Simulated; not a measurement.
## Single-point calculation of CH7BN (charge +1)

System: CH7BN, charge +1.
Method: RKS PBE0-D4/def2-TZVPP.

The geometry comes from this level: PBE0-D4/def2-TZVP.

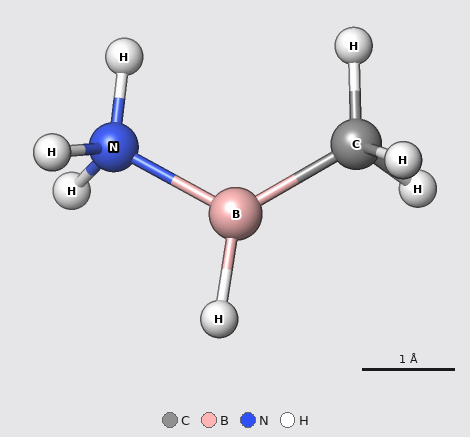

Fig. 1: The input geometry (ball-and-stick view, seen at a tilt). Bond lengths as drawn: B–C 1.52 Å, B–H 1.19 Å, B–N 1.56 Å, C–H 1.09 to 1.10 Å and H–N 1.02 to 1.03 Å.

**Input**
```yaml
crystal:
  periodic: [false, false, false]
  atoms:
    - {symbol: C, position_ang: [-1.093294, 0.311935, -0.244167]}
    - {symbol: B, position_ang: [0.173571, -0.524152, -0.256634]}
    - {symbol: N, position_ang: [1.182975, -0.446170, 0.930486]}
    - {symbol: H, position_ang: [-1.176735, 0.857336, -1.193985]}
    - {symbol: H, position_ang: [-1.949400, -0.380168, -0.281685]}
    - {symbol: H, position_ang: [-1.237354, 1.003636, 0.586318]}
    - {symbol: H, position_ang: [0.530089, -1.288371, -1.092167]}
    - {symbol: H, position_ang: [1.340674, -1.375939, 1.332408]}
    - {symbol: H, position_ang: [2.102884, -0.142125, 0.594233]}
    - {symbol: H, position_ang: [0.898666, 0.182935, 1.683540]}
basis:
  gaussian: {orbitals: def2-TZVPP}
total_charge: 1
hamiltonian: {xc: pbe0, dispersion: d4}
output: {orbitals: {seedname: orbitals}}
```

Machine: 2 threads of Arm Neoverse V1, 23 GiB of memory available, shared host.

Run as:
```bash
dft run in.yaml --threads 2 --pin off --events-out ev --progress --plain --max-ram 4352MiB
```

**The program's output**
```
Functional definition: PBE0
  name "PBE0"
  cite "Adamo & Barone, J. Chem. Phys. 110, 6158 (1999) doi:10.1063/1.478522"
  cite "Perdew, Burke & Ernzerhof, Phys. Rev. Lett. 77, 3865 (1996) doi:10.1103/PhysRevLett.77.3865"
  parent pbe
  parameter a = 0.25
  parameter kappa = 0.804
  parameter beta = 0.06672455060314922
  exchange = (1 - a)*pbe_x(kappa = kappa, mu = beta*pi^2/3) + a*exact_x
  correlation = pbe_c(beta = beta)
917 factors; their error is unknown
mean field evaluation 1: about -3293.6313 eV, gradient 8.7e1 eV
mean field evaluation 2: about -3290.4475 eV, gradient 8.9e1 eV
mean field evaluation 4: about -3308.2978 eV, gradient 3.7e0 eV
mean field evaluation 8: about -3308.3225 eV, gradient 4.4e-2 eV
mean field -3308.32251622 eV, -121.5786100095 hartree, gradient 7.2e-5 eV, S^2 0.000000; 0 other end points of the search recorded, 0 dependent functions left out
reference -3308.32254331 eV, -121.5786110050 hartree; 12, 12 occupied and 179, 179 virtual orbitals, 917 factors
Total energy: -3308.40217457 eV, -121.5815374001 hartree
```

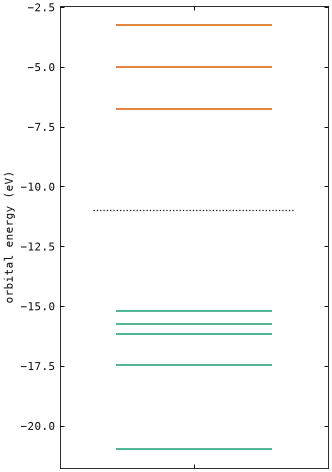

Fig. 2: Orbital energies near the frontier; the dotted line parts filled from empty levels, and levels within 0.02 eV of each other stand side by side. Highest filled −15.22 eV, lowest empty −6.75 eV, 8.47 eV apart.

**Key numbers**

```json
{"quantity": "outcome", "value": "converged"}
{"quantity": "total energy", "value": "−3308.4022 eV"}
{"quantity": "mean-field energy", "value": "−3308.3225 eV"}
{"quantity": "dispersion energy", "value": "−0.0796 eV"}
{"quantity": "SCF solution under orbital rotations", "value": "stable"}
{"quantity": "HOMO", "value": "−15.22 eV"}
{"quantity": "LUMO", "value": "−6.75 eV"}
{"quantity": "wall time", "value": "2.1 s (CPU time 3.9 s)"}
{"quantity": "peak memory", "value": "0.33 GiB"}
```
